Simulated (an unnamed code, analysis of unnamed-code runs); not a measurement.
# Preparing BP (F-43m) as a host crystal

Before any defect goes in: BP (F-43m) at rest, and how it screens a charge.

Method: plane-wave PAW DFT, PBE; relaxation of the host's cell and atoms, in the first sound run; inputs show where later runs differ, in the unnamed code.

### Step 1. Set-up

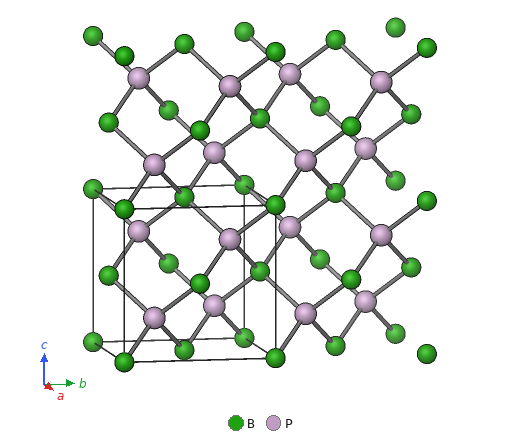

The starting structure, seen slightly off an axis (boron green, phosphorus pink). 1×2×2 cells are drawn. This picture shows the conventional cell, with its axes. Bonds to atoms that aren't drawn are left out. Some periodic images of atoms are drawn too.

### Step 2. Host cell relaxation

Lattice and positions are set free, within the symmetry that the program keeps.

Contents of cell/input.yaml:

```yaml
crystal:
  lattice:
    - [0.0, 2.2600946, 2.2600946]
    - [2.2600946, 0.0, 2.2600946]
    - [2.2600946, 2.2600946, 0.0]
  atoms:
    - { symbol: B, position: [0.0, 0.0, 0.0] }
    - { symbol: P, position: [0.25, 0.25, 0.25] }
basis:
  ecutwfc: 420
  xc_grid: 2
hamiltonian:
  xc: pbe
kpoints:
  mp_grid: { grid: [11, 11, 11] }
scf:
  occupations: { method: fixed }
  max_iter: 100
relax:
  f_tol: 0.005
  max_steps: 60
  cell: {}
output:
  forces: true
  stress: true
checkpoint:
  write: "../cell.run"
  compress: false
  write_wavefunctions: false
  write_every: 100000
```

The run is started by

```sh
$ dft run input.yaml --threads 4 --pin off --max-ram 7536MiB --backend cpu --events-out ev --progress --plain --runs-dir out
```

Numbers of over 12 decimals in the logs are rounded to 6 here.

The log of the run:

```text
[... repeated set-up lines and file paths are left out, and long positions are rounded to six places ...]
Engine: dft, aarch64-unknown-linux-gnu
Pseudopotentials: kind: paw
Pseudopotential: B, paw, valence charge 3, recommended cutoff 420 eV (normal), B.paw
Pseudopotential: P, paw, valence charge 5, recommended cutoff 420 eV (normal), P.paw
Functional definition: PBE
  parameter kappa = 0.804
  parameter beta = 0.066725
  exchange = pbe_x(kappa = kappa, mu = beta*pi^2/3)
  correlation = pbe_c(beta = beta)
Crystal: 2 atoms, lattice volume = 23.089 Å³
Basis set: ecut = 420 eV, 459 PW (Γ), exchange–correlation on 48×48×48 points (8 copies of the dense FFT grid, shifted against one another)
Bands: 8, of which v1, the nominal top of the filled ones, is band 4 counted from 1 (3 counted from 0)
Symmetry: 24 space group operations
Space group: F-43m (ITA 216), of the structure as read, at distance tolerance 2.8e-5 Å
k-points: 56 of 1331 (time reversal used)
Non-local potential: B, projectors of the file, l = 0: 2, l = 1: 2, l = 2: 1
Non-local potential: P, projectors of the file, l = 0: 2, l = 1: 2, l = 2: 2
PAW form: soft (Blöchl's): semilocal exchange-correlation on the pseudo side does not see the compensation charge
PAW one-centre angular grid: B, 110 points (default); XC on 64 Gauss nodes
PAW one-centre angular grid: P, 110 points (default); XC on 64 Gauss nodes
Initial density: superposition of atomic densities (neutral atoms: chi_scale 0, normalization atom), corrected by the library's trained network
Initial wavefunctions: pseudopotential atomic-orbital guess
Functional: x = pbe(κ = 0.804, μ = 0.219515), c = pbe(β = 0.066725)
SCF iter   1: F=—  HF=-912.442927 eV  |F-HF|=—  |Δ(HF+E_count)|=         —  Δρ=1.59e-3  dr2=5.07e-4  ethr=1.77e-3  ⟨swp⟩=5.2  Hψ=3294  notcnv=0  defer=105
preconditioner: auto → none  [insulator: Δε(μ)=1.250 eV  Ē_g=12.886 eV  n_scr=0 (ndim 8)  ℏωp=21.9 eV  f_vac=0.000  ε∞_Penn≈3.9]
SCF iter   2: F=—  HF=-912.443025 eV  |F-HF|=—  |Δ(HF+E_count)|=   9.78e-5  Δρ=8.88e-4  dr2=1.75e-4  ethr=6.33e-6  ⟨swp⟩=2.3  Hψ=1223  notcnv=0  defer=108
SCF iter   3: F=—  HF=-912.442993 eV  |F-HF|=—  |Δ(HF+E_count)|=   3.23e-5  Δρ=4.22e-4  dr2=1.96e-5  ethr=2.19e-6  ⟨swp⟩=2.0  Hψ=637  notcnv=0  defer=106
SCF iter   4: F=—  HF=-912.443015 eV  |F-HF|=—  |Δ(HF+E_count)|=   2.18e-5  Δρ=1.33e-4  dr2=5.09e-6  ethr=2.44e-7  ⟨swp⟩=2.0  Hψ=676  notcnv=0  defer=99
SCF iter   5: F=—  HF=-912.443013 eV  |F-HF|=—  |Δ(HF+E_count)|=   1.32e-6  Δρ=3.24e-5  dr2=3.07e-7  ethr=6.37e-8  ⟨swp⟩=2.0  Hψ=637  notcnv=0  defer=99
SCF iter   6: F=-912.443013 eV  HF=-912.443013 eV  |F-HF|=1.74e-8  |Δ(HF+E_count)|=   7.95e-8  Δρ=8.97e-6  dr2=2.39e-8  ethr=1.25e-9  ⟨swp⟩=4.0  Hψ=1344  notcnv=0
SCF 1 converged in 6 iterations: F = -912.443013 eV  dr2 = 2.39e-8
  greatest PAW one-centre occupation: 0.775 electrons in one spin orbital (limit 2), on the P atom at site 1 (counted from 0), in its partial waves of l = 0
relax step   1: F+E_penalty+E_count = -912.44301322 eV  Δ(F+E_penalty+E_count) = +0.000e0 eV  max|allowed force component| = 3.516e-16 eV/Å  Δτ_max = 0.0000 Å  P = +3.136 GPa  Ω = 23.089 Å³  (6 SCF iters, dr2 threshold 1.00e-7 eV, accepted)
[... the SCF cycles and remarks between the steps are left out from here to the last step ...]
relax step   2: F+E_penalty+E_count = -912.44613282 eV  Δ(F+E_penalty+E_count) = -3.120e-3 eV  max|allowed force component| = 1.018e-16 eV/Å  Δτ_max = 0.0000 Å  P = +1.393 GPa  Ω = 23.325 Å³  energy of the carried Pulay correction = -1.958e-4 eV  (4 SCF iters, dr2 threshold 2.00e-7 eV, accepted)
relax step   3: F+E_penalty+E_count = -912.44682594 eV  Δ(F+E_penalty+E_count) = -6.931e-4 eV  max|allowed force component| = 1.110e-16 eV/Å  Δτ_max = 0.0000 Å  P = +0.037 GPa  Ω = 23.516 Å³  energy of the carried Pulay correction = -3.538e-4 eV  (4 SCF iters, dr2 threshold 2.00e-7 eV, accepted)
relax step   4: F+E_penalty+E_count = -912.44720386 eV  Δ(F+E_penalty+E_count) = -3.779e-4 eV  max|allowed force component| = 7.401e-17 eV/Å  Δτ_max = 0.0000 Å  P = +0.058 GPa  Ω = 23.516 Å³  stress off target by 5.82e-2 GPa  SCF on the basis re-selected at this cell (its energy is not comparable with the rows above)  (5 SCF iters)
relax step   5: F+E_penalty+E_count = -912.44719870 eV  Δ(F+E_penalty+E_count) = +5.158e-6 eV  max|allowed force component| = 4.626e-17 eV/Å  Δτ_max = 0.0000 Å  P = +0.001 GPa  Ω = 23.524 Å³  energy of the carried Pulay correction = -6.689e-6 eV  (3 SCF iters, dr2 threshold 8.48e-9 eV, accepted)
iter 1 solved again at ethr=1.36e-6 eV; its pass at ethr=3.10e-3 eV (dr2=1.09e-4 eV) is discarded
SCF iter   1: F=—  HF=-912.447198 eV  |F-HF|=—  |Δ(HF+E_count)|=         —  Δρ=4.90e-6  dr2=6.44e-9  ethr=1.36e-6  ⟨swp⟩=2.4  Hψ=4515  notcnv=0  defer=107
eigensolver tolerance schedule: the retry pair's looser diagonalisation over-reported the residual by 16908.85 of it (diagonalisation noise at an unbounded share of the residual, at the tolerance the schedule requests for it); [...]
SCF iter   2: F=—  HF=-912.447199 eV  |F-HF|=—  |Δ(HF+E_count)|=   4.09e-7  Δρ=2.98e-6  dr2=2.18e-9  ethr=8.05e-11  ⟨swp⟩=3.0  Hψ=861  notcnv=0  defer=96
SCF iter   3: F=—  HF=-912.447199 eV  |F-HF|=—  |Δ(HF+E_count)|=  6.87e-11  Δρ=1.03e-6  dr2=2.51e-10  ethr=2.73e-11  ⟨swp⟩=2.2  Hψ=673  notcnv=0  defer=96
SCF iter   4: F=—  HF=-912.447199 eV  |F-HF|=—  |Δ(HF+E_count)|=  6.90e-11  Δρ=3.46e-7  dr2=2.76e-11  ethr=3.14e-12  ⟨swp⟩=2.1  Hψ=674  notcnv=0  defer=96
SCF iter   5: F=-912.447199 eV  HF=-912.447199 eV  |F-HF|=0.00e0  |Δ(HF+E_count)|=  7.84e-12  Δρ=5.91e-8  dr2=1.03e-12  ethr=1.00e-12  ⟨swp⟩=5.6  Hψ=1610  notcnv=0
SCF 6 converged in 5 iterations: F = -912.447199 eV  dr2 = 1.03e-12
relax step   6: F+E_penalty+E_count = -912.44719870 eV  Δ(F+E_penalty+E_count) = -8.301e-10 eV  max|allowed force component| = 6.476e-17 eV/Å  Δτ_max = 0.0000 Å  P = +0.001 GPa  Ω = 23.524 Å³  stress off target by 1.09e-3 GPa  SCF on the basis re-selected at this cell (its energy is not comparable with the rows above)  (5 SCF iters)
basis re-selected at this cell: Δ(F+E_penalty+E_count) = -8.301e-10 eV, ΔP = -0.000 GPa vs the last step (what re-selecting the basis moved, of the pressure what is left beyond the Pulay correction that the steps carried, after the strain that the cell walked [...]
SCF converged after 5 iterations
Free energy (F): -912.447199 eV
Harris-Foulkes:  -912.447199 eV  (|F-HF|=0.00e0)
Internal energy: -912.447199 eV  (E = F + TS)
E sigma→0 (E₀):  -912.447199 eV
Fermi energy:    9.170630 eV
--- Per-component energies (eV) ---
  E_band       = 21.645096
  E_kinetic    = 121.353590
  E_local      = -68.394094  (includes V_loc(G=0)·N_el)
  E_nonlocal   = 44.982588
  E_hartree    = 17.138408
  E_xc         = -94.743761
  E_vxc        = -100.381241  (∫ρ·V_xc dr)
  E_paw        = -647.945487  (= ΣΔE_a)
  E_vpaw       = -10.192569  (= ΣTr[D̂ρ^β])
  E_aug_tail   = 0.000000  (compensation charges beyond the density's cutoff)
  E_ewald      = -284.838443
  E_smearing   = -0.000000  (= −TS)
  E_closure    = -0.000000  (closes the sum)
  Σ components = -912.447199   (vs F -912.447199, Δ=0.00e0)
--- Forces (eV/Å), atoms counted from 1 ---
  atom   1  B      0.00000000    -0.00000000    -0.00000000
  atom   2  P     -0.00000000    -0.00000000    -0.00000000
  max |Σ_I F_I| component: 1.57e-16 eV/Å
--- Stress (GPa, compression-positive) ---
        0.001086      -0.000000       0.000000
        0.000000       0.001086       0.000000
        0.000000       0.000000       0.001086
  P = ⅓ Tr σ = 0.0011 GPa (0.011 kbar)
--- Relaxed structure (4 steps of the walk, 4 accepted, 2 SCFs on fresh bases) ---
  F+E_penalty+E_count = -912.44719870 eV   max|allowed force component| = 6.476e-17 eV/Å   (the final SCF, on the basis selected at the relaxed cell)
  cell:  # Å, volume = 23.5243 Å³
    - [0, 2.274202, 2.274202]
    - [2.274202, 0, 2.274202]
    - [2.274202, 2.274202, 0]
  atoms:
    - { symbol: B, position: [0, 0, 0] }
    - { symbol: P, position: [0.25, 0.25, 0.25] }
```

Elapsed: 2 s, on 4 threads of Arm Neoverse V2, shared host; peak memory 0.29 GiB; 5.4 s of CPU time.

Step by step:

```tsv
step	energy less that of the first step (eV)	largest force component (eV/Å)	pressure (GPa)	volume (Å³)
1	0.0000	0.0000	3.14	23.09
2	-0.0031	0.0000	1.39	23.32
3	-0.0038	0.0000	0.04	23.52
4	-0.0042	0.0000	0.06	23.52
5	-0.0042	0.0000	0.00	23.52
6*	-0.0042	0.0000	0.00	23.52
```

Relaxation steps marked * repeat the geometry before them on a plane-wave basis chosen anew for their cell, so energy and pressure can jump there. The log counts 2 steps on a newly chosen plane-wave basis, not all of them marked here; energy and pressure can jump at such steps.

Forces are held to the 24 operations that the run works with; a distortion that breaks them can't arise in this run.

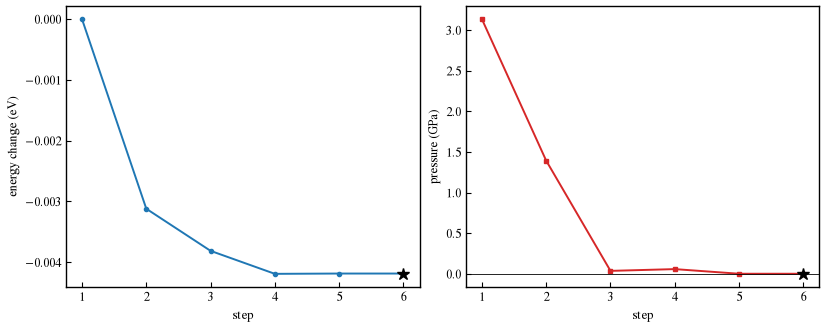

Energy and pressure along the relaxation. Stars mark steps on a basis chosen anew.

```tsv
conventional cell, symmetrised	before	after	change
a (Å)	4.520	4.548	+0.6 %
b (Å)	4.520	4.548	+0.6 %
c (Å)	4.520	4.548	+0.6 %
volume (Å³/atom)	11.54	11.76	+1.9 %
```

The relaxed structure:

```xyz
2
Lattice="0.0000 2.2742 2.2742 2.2742 0.0000 2.2742 2.2742 2.2742 0.0000" Properties=species:S:1:pos:R:3 pbc="T T T"
B     0.0000    0.0000    0.0000
P     1.1371    1.1371    1.1371
```

This step gave:

* pressure: 0.001086 GPa

The relaxation ends with a pressure of 0.00 GPa.

### Step 3. Dielectric tensors of the host

The response to a uniform electric field gives the electronic dielectric tensor.

This step: plane-wave PAW DFPT, PBE; dielectric tensors, Born charges and zone-centre modes of the host (unnamed code).

Contents of eps/input.yaml:

```yaml
crystal:
  lattice:
    - [0.0, 2.2742023451, 2.2742023451]
    - [2.2742023451, 0.0, 2.2742023451]
    - [2.2742023451, 2.2742023451, 0.0]
  atoms:
    - { symbol: B, position: [0.0, 0.0, 0.0] }
    - { symbol: P, position: [0.25, 0.25, 0.25] }
basis:
  ecutwfc: 420
hamiltonian:
  xc: pbe
kpoints:
  mp_grid: { grid: [9, 9, 9] }
scf:
  occupations: { method: fixed }
  max_iter: 100
phonons:
  method: dfpt
  dielectric: true
  rigid_motions: translations
```

The log of the run:

```text
[...]
Crystal: 2 atoms, lattice volume = 23.524 Å³
Basis set: ecut = 420 eV, 459 PW (Γ), exchange–correlation on 48×48×48 points (8 copies of the dense FFT grid, shifted against one another)
Bands: 8, of which v1, the nominal top of the filled ones, is band 4 counted from 1 (3 counted from 0)
Symmetry: 24 space group operations
k-points: 125 of 729 (irreducible under 4 space group operations, time reversal used)
[...]
SCF iter   1: F=—  HF=-912.446463 eV  |F-HF|=—  |Δ(HF+E_count)|=         —  Δρ=1.55e-3  dr2=5.19e-4  ethr=1.77e-3  ⟨swp⟩=5.1  Hψ=7354  notcnv=0  defer=236
[...]
SCF iter   8: F=-912.446514 eV  HF=-912.446514 eV  |F-HF|=1.14e-12  |Δ(HF+E_count)|=  3.46e-10  Δρ=8.59e-8  dr2=2.09e-12  ethr=1.25e-12  ⟨swp⟩=9.1  Hψ=7565  notcnv=0
SCF 1 converged in 8 iterations: F = -912.446514 eV  dr2 = 2.09e-12
[...]
NSCF: frozen V_eff on 6 k-points
DFPT response loops at Γ: preconditioner auto → none (the input reference at scf.mixing.eps_inf says where Resta's filter doesn't serve); β = 0.50; Broyden in place of MSR1
── the response to a field inside a basis, on 10×10×10 k-points: an SCF that follows is theirs, and a resumed run solves both again ──
Bands: 5, of which v1, the nominal top of the filled ones, is band 4 counted from 1 (3 counted from 0)
k-points: 110 of 1000 (irreducible under 6 space group operations, time reversal used)
[...]
Eigensolver: Dense (110 Hₖ)
SCF iter   1: F=—  HF=-912.447622 eV  |F-HF|=—  |Δ(HF+E_count)|=         —  Δρ=1.44e-4  dr2=7.19e-7  ethr=1.00e-1
[...]
SCF iter   3: F=-912.447625 eV  HF=-912.447625 eV  |F-HF|=1.50e-8  |Δ(HF+E_count)|=   6.93e-7  Δρ=8.08e-6  dr2=2.00e-8  ethr=2.43e-9
SCF 1 converged in 3 iterations: F = -912.447625 eV  dr2 = 2.00e-8
[...]
WARN: field response: ε∞ stands inside a basis, on 10×10×10 points; [...]
SCF converged after 8 iterations
Free energy (F): -912.446514 eV
[...]
Internal energy: -912.446514 eV  (E = F + TS)
E sigma→0 (E₀):  -912.446514 eV
Fermi energy:    9.170994 eV
[...]
--- Band table (eV; the first three rows and the last of 125) ---
[...]
[... further k-points left out ...]
--- Phonons (Γ-DFPT): 2 representative perturbations + reference, on 125 of 729 k-points (Σ response iterations 6) ---
  k mesh reduced under 4 symmetry operations, with k and −k counted as one. Each operation leaves every solved perturbation unchanged. A smaller set is not considered because the run solves the response to a homogeneous field
  ASR residual: 2.955e-5 → 0.000e0 eV/Å²; symmetrization residual: 8.457e-8 eV/Å²
  ASR residual per site (eV/Å²): 1.82e-5 2.95e-5
  Γ frequencies (cm⁻¹): 0.00 0.00 0.00 799.67 799.67 799.67
  ε∞ (high-frequency dielectric tensor):
        9.157619     0.000000    -0.000000
        0.000000     9.157619     0.000000
       -0.000000     0.000000     9.157619
  ε⁰ (static dielectric tensor: ions relaxed, cell fixed):
        9.256336     0.000000    -0.000000
        0.000000     9.256336     0.000000
       -0.000000     0.000000     9.256336
  ε⁰ − ε∞ (ionic part):
        0.098716     0.000000    -0.000000
        0.000000     0.098716    -0.000000
       -0.000000    -0.000000     0.098716
  softest optical mode at Γ: 799.67 cm⁻¹; the repairs (sum rule, projections) moved no ω² at Γ by more than (0.69 cm⁻¹)²
  Born effective charges Z* (e; rows j = field, columns β = displacement):
    site 0:
        -0.49177   -0.00000   -0.00000
        -0.00000   -0.49177    0.00000
         0.00000   -0.00000   -0.49177
    site 1:
         0.49177    0.00000    0.00000
         0.00000    0.49177   -0.00000
        -0.00000    0.00000    0.49177
  Z* charge neutrality: 5.637e-5 e pre-enforcement
  solved inside a basis spanned on kpoints, on 10×10×10 k-points, its susceptibility summed on 14×14×14: ε∞ is read to err by 2.7e-2, Z* by 5.4e-3 e (field_mesh: kpoints solves on kpoints); Z* is corrected for what the basis lacks
  optical modes at Γ without the LO–TO term, one row a degenerate level:
      ω (cm⁻¹)  modes    IR ((D/Å)²/amu)
        799.67      3             2.0888
  optical modes at Γ + LO–TO along q̂ = [1.0000, 0.0000, 0.0000]:
      ω (cm⁻¹)  modes    IR ((D/Å)²/amu)
        799.67      2             1.3925
        803.97      1             0.6963
  optical modes at Γ + LO–TO along q̂ = [0.0000, 1.0000, 0.0000]:
      ω (cm⁻¹)  modes    IR ((D/Å)²/amu)
        799.67      2             1.3925
        803.97      1             0.6963
  optical modes at Γ + LO–TO along q̂ = [0.0000, 0.0000, 1.0000]:
      ω (cm⁻¹)  modes    IR ((D/Å)²/amu)
        799.67      2             1.3925
        803.97      1             0.6963
```

Wall time 5.6 s (4 threads); peak memory 0.41 GiB; 19 s of CPU time.

Electronic dielectric tensor:

```
9.16 0.00 0.00
0.00 9.16 0.00
0.00 0.00 9.16
```

Static dielectric tensor:

```
9.26 0.00 0.00
0.00 9.26 0.00
0.00 0.00 9.26
```

The electronic dielectric tensor is isotropic, 9.16. The static dielectric tensor is isotropic, 9.26.

### Step 4. Primitive cell on a dense mesh

A dense mesh gives the host's converged energy, against which the supercell's sampling is tested.

This step: plane-wave PAW DFT, PBE; single point of the host's primitive cell on a dense mesh (unnamed code).

Contents of dense/input.yaml:

```yaml
crystal:
  lattice:
    - [0.0, 2.2742023451, 2.2742023451]
    - [2.2742023451, 0.0, 2.2742023451]
    - [2.2742023451, 2.2742023451, 0.0]
  atoms:
    - { symbol: B, position: [0.0, 0.0, 0.0] }
    - { symbol: P, position: [0.25, 0.25, 0.25] }
basis:
  ecutwfc: 420
  xc_grid: 2
hamiltonian:
  xc: pbe
kpoints:
  mp_grid: { grid: [11, 11, 11] }
scf:
  occupations: { method: fermi_dirac, width: 0.01 }
  max_iter: 80
```

The log of the run:

```text
[...]
Crystal: 2 atoms, lattice volume = 23.524 Å³
Basis set: ecut = 420 eV, 459 PW (Γ), exchange–correlation on 48×48×48 points (8 copies of the dense FFT grid, shifted against one another)
Bands: 8, of which v1, the nominal top of the filled ones, is band 4 counted from 1 (3 counted from 0)
Symmetry: 24 space group operations
[...]
k-points: 56 of 1331 (time reversal used)
[...]
SCF iter   1: F=—  HF=-912.447115 eV  |F-HF|=—  |Δ(HF+E_count)|=         —  Δρ=1.57e-3  dr2=5.32e-4  ethr=1.77e-3  ⟨swp⟩=6.2  Hψ=4208  notcnv=0
[...]
SCF iter   6: F=-912.447199 eV  HF=-912.447199 eV  |F-HF|=3.16e-8  |Δ(HF+E_count)|=   1.31e-7  Δρ=1.21e-5  dr2=4.37e-8  ethr=1.25e-9  ⟨swp⟩=2.0  Hψ=896  notcnv=0
SCF 1 converged in 6 iterations: F = -912.447199 eV  dr2 = 4.37e-8
[...]
SCF converged after 6 iterations
Free energy (F): -912.447199 eV
[...]
Internal energy: -912.447199 eV  (E = F + TS)
E sigma→0 (E₀):  -912.447199 eV
Fermi energy:    9.809230 eV
[...]
```

It took 0.82 s on 4 threads; peak memory 0.26 GiB.

[end of part 1 of 2]

[Logs are printed without paths, hosts, clocks, repeated set-up lines and the standing remarks that a program may print on its own settings, such as how far it seeks lower states.]

[Hosts, paths, dates, database ids (printed as entryN), source tags and the programs' standing remarks are cut or masked in the printed files.]

[Runs of the host that timed out are not shown.]

[For some hosts the program warned that the k-mesh of the response run may be too coarse for force constants and the static dielectric constant; such warnings are not always shown.]
